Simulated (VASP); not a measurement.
# Bands of CdS along high-symmetry lines, by element

CdS in the cubic space group Fm3̄m; a = 5.506 Å. An LDA calculation by VASP (a plane-wave cutoff of 350 eV and 10 × 10 × 10 k-points). The size of the dots shows how much of each state lies on each element, as shares of the weight projected on atoms.

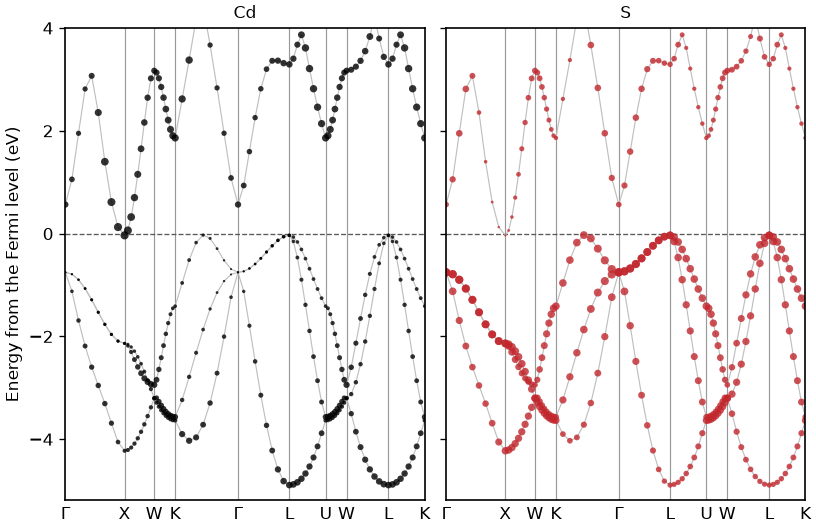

Within 0.3 eV of the Fermi level the states on these lines have 75 % of their weight on S and 25 % on Cd. Spin–orbit coupling isn't included. This is not the usual form of CdS, which has the space group P6₃mc.

The run (VASP, SCF and bands, LDA, CdS, 2 atoms, k-mesh 10×10×10, cutoff 350 eV) took 6.2 s on 4 MPI ranks of Intel Xeon 6975P-C (Granite Rapids), shared host.
